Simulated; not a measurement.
# Charge state −1 of Al_Si in Si (Fd-3m), part 2 of 2

One charge state (−1) of a substitutional impurity in Si (Fd-3m), run in a cell of 64 host atoms with 1 Si taken out and 1 Al put in.

Plane-wave PAW DFT, PBE; relaxation and single points of a defect supercell at fixed charge in a uniform background.

So far: The structure; Relaxing the atoms, PBE.

## 3. Single point

Level of this step: plane-wave PAW DFT, PBE; single point of a charged defect supercell on the structure relaxed with PBE; PAW set soft_1.

The relaxed structure is kept and the sampling changed to a 2×2×2 shifted mesh. This run also reports how far each state near the gap is spread, and the spin density at the nuclei.

The sampling is now a 2×2×2 shifted mesh.

File qm1_M2.point/input.yaml:

```yaml
crystal:
  checkpoint: "../qm1_M2.relax_smeared.run"
  host: checkpoint
total_charge: -1
basis:
  ecutwfc: 420
  xc_grid: 2
hamiltonian:
  xc: pbe
  pseudopotentials: { kind: paw, paw: { folder: soft_1 } }
kpoints:
  mp_grid: { grid: [2, 2, 2], shift: [0.5, 0.5, 0.5] }
magnetization:
  spin_polarized: true
  initial_magnetization: 2
  spin_locking: { lock_magnetization: hard }
scf:
  occupations: { method: fermi_dirac, width: 0.01 }
  max_iter: 100
output:
  forces: true
  eigenvalues: true
  charged_corrections:
    epsilon: 12.98
    static_epsilon: 12.98
    defect_position: [0.5, 0.5, 0.5]
  eigenstates: { localisation: true }
  populations: true
  efg: {}
  band_densities: [{ bands: [v1, v1] }, { bands: [c1, c1] }]
  write_density: true
  write_potential: true
  volumetric_format: npy
checkpoint:
  read: "../qm1_M2.relax_smeared.run"
  write: "../qm1_M2.point.run"
  compress: false
  write_wavefunctions: false
  write_every: 100000
```

Launch:

```bash
$ dft run input.yaml --threads 4 --pin off --max-ram 7536MiB --backend cpu --events-out ev --progress --plain --runs-dir out
```

Numbers of over 12 decimals in the logs are rounded to 6 here.

Log:

```text
[...]
crystal.checkpoint: the structure is that of <dir>, a `relax` run, at its step 7: its result, under pbe at a charge of -1 e; 64 atoms read, 0 with a starting moment; crystal.structure_sha256 for this input is
[...]
Crystal: 64 atoms, lattice volume = 1309.010 Å³
Basis set: ecut = 420 eV, 25677 PW (Γ), exchange–correlation on 150×150×150 points (8 copies of the dense FFT grid, shifted against one another)
Bands: 193, of which v1, the nominal top of the filled ones, is band 128 counted from 1 (127 counted from 0)
Symmetry: 1 space group operations
[...]
k-points: 4 of 8 (time reversal used)
[...]
Stability of the state it starts from, as read at its close in the collinear treatment: not read negative (Ritz values of 1 − χ₀K, real part plus size of imaginary part, from 0.80 to 1.3, by its mixing steps under no symmetry); [...]
Starting moments: Σ|m| = 2 μB on 64 of 64 sites; this step starts from the density that it was given
[...]
iter 1 solved again at ethr=7.04e-5 eV; its pass at ethr=3.10e-3 eV (dr2=1.80e-1 eV) is discarded
[...]
SCF iter   8: F=-40585.589377 eV  HF=-40585.589377 eV  |F-HF|=3.54e-9  |Δ(HF+E_count)|=   8.08e-8  Δρ=2.04e-7 (↑2.04e-7 ↓1.96e-7)  dr2=1.01e-8  dr2_m=7.01e-11  M=2.000 μB ∫|m|=2.000 μB  ethr=3.91e-11  ⟨swp⟩=23.9  Hψ=13846  notcnv=0
SCF 1 converged in 8 iterations: F = -40585.589377 eV  dr2 = 1.01e-8
[...]
SCF converged after 8 iterations
[...]
Magnetization: 2.0000 μB (129.0000 up, 127.0000 down)
Absolute magnetization: 2.0003 μB (∫|ρ↑−ρ↓|, with the PAW one-centre terms)
[...]
Per-site moments (μB) at R_I (Å): [(0.00939511, 0.973489), (0.010063, 0.974009), (0.00895317, 0.974587), [... 61 left out ...]
Free energy (F): -40585.589377 eV
[...]
Internal energy: -40585.573960 eV  (E = F + TS)
E sigma→0 (E₀):  -40585.581668 eV
Entropy (-TS):   -0.015417 eV (-0.241 meV/atom)
Fermi energy:    6.324687 (↑ 6.864395, ↓ 5.786614) eV
[...]
--- Forces (eV/Å), atoms counted from 1 ---
  atom   1  Si    -0.05023094    -0.12690837     0.05049248
  atom   2  Si    -0.03268205     0.04109686    -0.11224036
  [... 13 atoms left out ...]
  atom  16  Si    -0.06784864     0.03683824     0.06882449
  [... 6 atoms left out ...]
  atom  23  Si    -0.05940787     0.03820293     0.05841916
  [... 4 atoms left out ...]
  atom  28  Si     0.11557519     0.01012363     0.05011357
  [... 5 atoms left out ...]
  atom  34  Si    -0.05793687     0.00902997    -0.11235490
  [... 3 atoms left out ...]
  atom  38  Si    -0.06036885     0.08395537     0.05937885
  [... 5 atoms left out ...]
  atom  44  Si     0.11214880     0.00946845     0.05837838
  [... 6 atoms left out ...]
  atom  51  Si     0.09598645    -0.05584602    -0.09604680
  [... 5 atoms left out ...]
  atom  57  Al     0.03294756    -0.08534414    -0.03225139
  atom  58  Si    -0.04963846     0.01050995    -0.11516490
  [... 2 atoms left out ...]
  atom  61  Si    -0.05838830     0.03894837     0.05921743
  [... 3 atoms left out ...]
  max |Σ_I F_I| component: 5.72e-6 eV/Å
--- PAW observables at the nuclei: V_zz in 10²¹ V/m², potentials from the cell's mean, atoms counted from 1 ---
  [... 30 lines on atoms farther from the defect left out ...]
  atom  16  Si V_zz =    -2.769661   η = 0.2274   by run symmetry: allowed
            electrostatic potential = -1358.576604 V   contact ρ = 12877.103328 e/Å³   contact ρ_s (e/Å³): all electrons +0.165987, valence +0.169829
  [... 12 lines on atoms farther from the defect left out ...]
  atom  23  Si V_zz =    -2.899276   η = 0.2068   by run symmetry: allowed
[...]
atom  28  Si V_zz =    +0.154264   η = 0.7277   by run symmetry: allowed
[...]
atom  34  Si V_zz =    -0.644985   η = 0.7150   by run symmetry: allowed
[...]
atom  38  Si V_zz =    -1.454222   η = 0.0795   by run symmetry: allowed
[...]
atom  44  Si V_zz =    -0.644647   η = 0.7124   by run symmetry: allowed
[...]
atom  51  Si V_zz =    -0.612425   η = 0.9437   by run symmetry: allowed
[...]
atom  57  Al V_zz =    +1.005457   η = 0.1760   by run symmetry: allowed
[...]
atom  58  Si V_zz =    +0.153285   η = 0.7478   by run symmetry: allowed
[...]
atom  61  Si V_zz =    -2.896374   η = 0.2074   by run symmetry: allowed
[...]
--- Charged-cell corrections in eV (Makov–Payne, q = -1.000 e, ε = 12.980) ---
[...]
E_corr1          = +0.143870  (monopole, q²α_M/2εL)
[...]
--- Band table (eV; the first three rows and the last of 8) ---
[...]
[... further k-points left out ...]
--- Löwdin populations: 64 sites ---
  site symbol       q [e]    m [muB]
     0     Si      3.9708     0.0232
     1     Si      3.9745     0.0257
  [... 13 atoms left out ...]
    15     Si      4.0910     0.0508
  [... 6 atoms left out ...]
    22     Si      4.0846     0.0362
  [... 4 atoms left out ...]
    27     Si      3.9630     0.0350
  [... 5 atoms left out ...]
    33     Si      3.9644     0.0308
  [... 3 atoms left out ...]
    37     Si      4.0665     0.0871
  [... 5 atoms left out ...]
    43     Si      3.9644     0.0308
  [... 6 atoms left out ...]
    50     Si      3.9625     0.0311
  [... 5 atoms left out ...]
    56     Al      2.8666     0.0653
    57     Si      3.9630     0.0350
  [... 2 atoms left out ...]
    60     Si      4.0845     0.0364
  [... 3 atoms left out ...]
  spilling = 0.009882 (of n_electrons = 256.000000)
--- Band densities, each state counted as filled ---
  window                                       electrons  max residual (eV)  cut levels
  bands: [v1, v1]                    1.000000 + 1.000000             1.1e-5           0
  bands: [c1, c1]                    1.000000 + 1.000000             2.5e-4           0
```

Run time: 2.1 min. Hardware: 4 threads of Arm Neoverse V2, shared host; peak memory 4.9 GiB.

Under PBE at a 2×2×2 shifted mesh the largest force component on this structure is 0.15 eV/Å, so it isn't at rest in these settings.

States next to the filling edge at the first k-point, on the run's own zero (eigenstates.tsv). The participation number counts the atoms that a state is spread over, of 64; bands count from 0.

| spin | band | energy (eV) | occupation | participation | largest share on | share |
| --- | --- | --- | --- | --- | --- | --- |
| down | 121 | 5.015 | 1.00 | 47.5 | Si61 | 0.05 |
| down | 122 | 5.023 | 1.00 | 21.1 | Si61 | 0.15 |
| down | 123 | 5.203 | 1.00 | 55.1 | Si32 | 0.03 |
| down | 124 | 5.353 | 1.00 | 45.0 | Si23 | 0.05 |
| down | 125 | 5.396 | 1.00 | 42.7 | Si38 | 0.07 |
| down | 126 | 5.773 | 0.80 | 41.8 | Si23 | 0.06 |
| down | 127 | 5.860 | 0.00 | 41.3 | Si38 | 0.08 |
| down | 128 | 6.902 | 0.00 | 62.8 | Si52 | 0.02 |
| down | 129 | 6.920 | 0.00 | 62.9 | Si43 | 0.02 |
| down | 130 | 6.945 | 0.00 | 62.2 | Si5 | 0.02 |
| down | 131 | 7.352 | 0.00 | 62.6 | Si41 | 0.02 |
| up | 123 | 5.175 | 1.00 | 55.2 | Si32 | 0.02 |
| up | 124 | 5.321 | 1.00 | 44.6 | Si23 | 0.05 |
| up | 125 | 5.341 | 1.00 | 43.1 | Si38 | 0.07 |
| up | 126 | 5.741 | 1.00 | 44.1 | Si23 | 0.06 |
| up | 127 | 5.795 | 1.00 | 46.9 | Si38 | 0.07 |
| up | 128 | 6.848 | 0.84 | 62.8 | Si52 | 0.02 |
| up | 129 | 6.887 | 0.10 | 62.9 | Si43 | 0.02 |
| up | 130 | 6.919 | 0.00 | 62.2 | Si5 | 0.02 |
| up | 131 | 7.311 | 0.00 | 62.5 | Si41 | 0.02 |
| up | 132 | 7.336 | 0.00 | 62.6 | Si25 | 0.02 |
| up | 133 | 7.337 | 0.00 | 62.4 | Si25 | 0.02 |

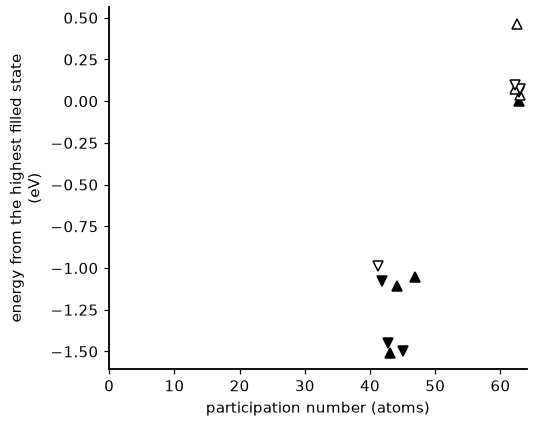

States next to the filling edge at the first k-point: energy against spread. Filled marks are occupied, open marks empty; triangles up and down are the spins.

Valence electrons by atom (Löwdin), nearest atoms first, with the excess over far atoms of the same element, which can also hold differences between inequivalent host sites (the log counts sites from 0):

| atom | distance from the centre (Å) | electrons | excess |
| --- | --- | --- | --- |
| Al57 | 0.01 | 2.867 | - |
| Si16 | 2.42 | 4.091 | 0.118 |
| Si61 | 2.43 | 4.085 | 0.112 |
| Si23 | 2.43 | 4.085 | 0.112 |
| Si38 | 2.45 | 4.067 | 0.094 |
| Si51 | 3.87 | 3.962 | -0.011 |
| Si44 | 3.88 | 3.964 | -0.009 |
| Si34 | 3.88 | 3.964 | -0.009 |

The atoms' spheres hold 0.74 of the 2 μB, none over 0.04 μB.

Contact couplings A = (2/3) μ0 ge μB gN μN ρs / (2S h), for each element's most abundant magnetic isotope:

| atom | isotope | distance from the centre (Å) | contact spin density (e/Å³) | A (MHz) |
| --- | --- | --- | --- | --- |
| Si56 | 29Si | 7.11 | 0.294 | -19.3 |
| Si32 | 29Si | 4.52 | 0.264 | -17.4 |
| Si8 | 29Si | 4.54 | 0.259 | -17.0 |
| Si48 | 29Si | 4.54 | 0.259 | -17.0 |
| Si40 | 29Si | 5.98 | 0.25 | -16.5 |
| Si64 | 29Si | 5.98 | 0.234 | -15.4 |
| Si24 | 29Si | 5.98 | 0.234 | -15.4 |
| Si16 | 29Si | 2.42 | 0.166 | -10.9 |
| Si52 | 29Si | 6.69 | 0.144 | -9.5 |
| Si18 | 29Si | 6.69 | 0.144 | -9.5 |

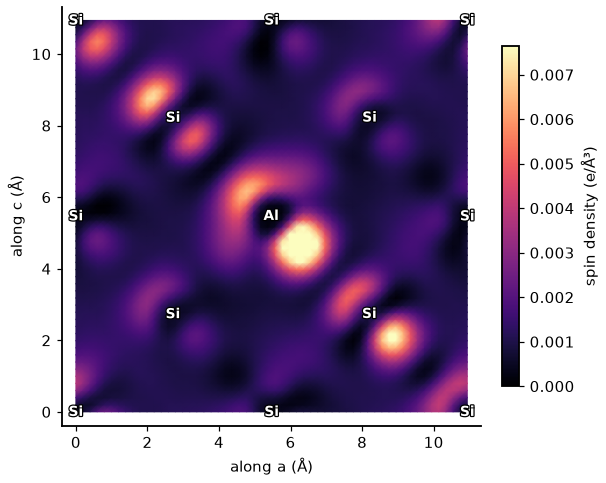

Spin density in the ac plane at fractional y = 0.500, through the centre, with atoms of Si and Al within 0.45 Å of it.

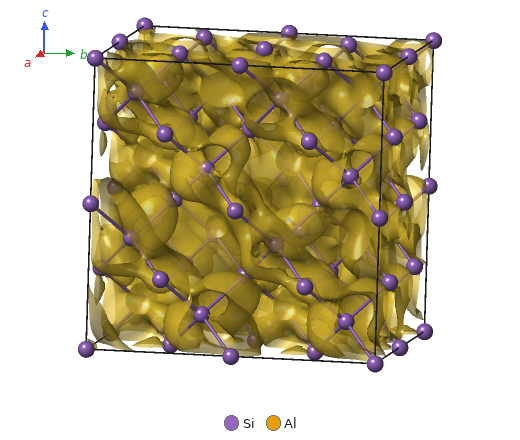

Surface of spin density = 0.0013 e/Å³, which holds about 70 % of the integral of its size. Bonds to atoms that aren't drawn are left out.

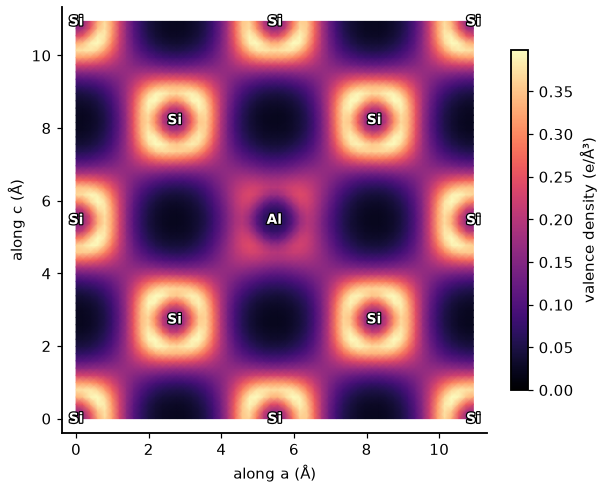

Valence density in the ac plane at fractional y = 0.500, through the centre, with atoms of Si and Al within 0.45 Å of it. It is the smooth field of the valence electrons, not physical close to the nuclei.

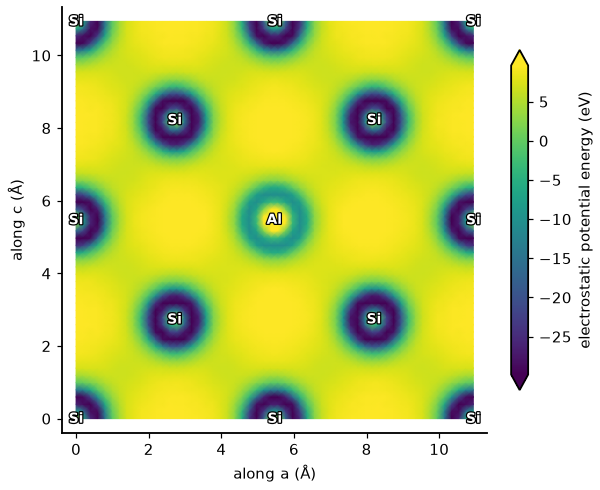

Electrostatic potential energy in the ac plane at fractional y = 0.500, through the centre, with atoms of Si and Al within 0.45 Å of it. With pseudopotentials it is smooth inside the atoms' cores, unlike the true potential.

From the caveats of place-levels on the PBE run of this state at a 2×2×2 shifted mesh, each cut to its opening words:

- charge −1 (2 μB): it parts from the run at its places by a charge that spreads by about 4.4 Å along one vector (1.9 Å or more is wide), by its potential at epsilon 12.98, taken [...]
- charge −1 (2 μB): its displacements don't fall off away from the defect: farther atoms stand 0.011 Å off the host's places
- charge −1 (2 μB): its moments are held at its close (magnetization.spin_locking), by a field of 0.539 eV a Bohr magneton, and its energy and levels are of the state that this [...]

## 4. Results

- charge: −1
- total moment: 2.00 μB, locked in the input
- energy over the lowest state of this charge, uncorrected: 1.07 eV
- energy gained in the first finished relaxation of this state as set up: 0.47 eV, from the randomly displaced start
- largest displacement from the ideal sites: 0.08 Å
- neighbours of Al57: Si 2.42, Si 2.42, Si 2.43, Si 2.46, Si 3.87, Si 3.87, Si 3.88, Si 3.88, Si 3.88, Si 3.88, Si 3.89, Si 3.89, Si 3.89, Si 3.89 Å
- move of Al57 off its site: 0.02 Å
- states at the filling edge: filled in part

**Reading.** At charge −1 the cell relaxes by 0.47 eV from its start (a figure that depends in part on that start) in its first finished relaxation; after the last one (PBE) atoms stand up to 0.08 Å from the ideal sites. place-levels (PBE) holds charge −1 at 0 μB (lowest) and 2 μB (1.08 eV over the lowest). Another run of this charge, with another spin or start, lies 1.07 eV lower under PBE at a 2×2×2 shifted mesh, so this is not the ground state. The energy fell by 0.466 eV from the randomly displaced start; against the sites as typed, Si38 ends farthest off, by 0.08 Å, once the mean shift is taken out. Under PBE at a 2×2×2 shifted mesh, some levels at the filling edge are filled in part, under a smearing of 0.01 eV. Under PBE the spin or a carrier reads as spread out; as far as it is, those hyperfine couplings shrink as the cell grows and aren't those of a centre alone. Limits: PBE makes the gap too small and tends to spread out bound carriers; force components of up to 0.15 eV/Å remain in a run at the final settings.

[Logs are printed without paths, hosts, clocks, repeated set-up lines and the standing remarks that a program may print on its own settings, such as how far it seeks lower states.]

[Hosts, paths, dates, database ids (printed as entryN), source tags and the programs' standing remarks are cut or masked in the printed files.]

[A defect's name tells the site on which it was built; relaxed atoms can leave that site.]

[For some hosts the program warned that the k-mesh of the response run may be too coarse for force constants and the static dielectric constant; such warnings are not shown here.]
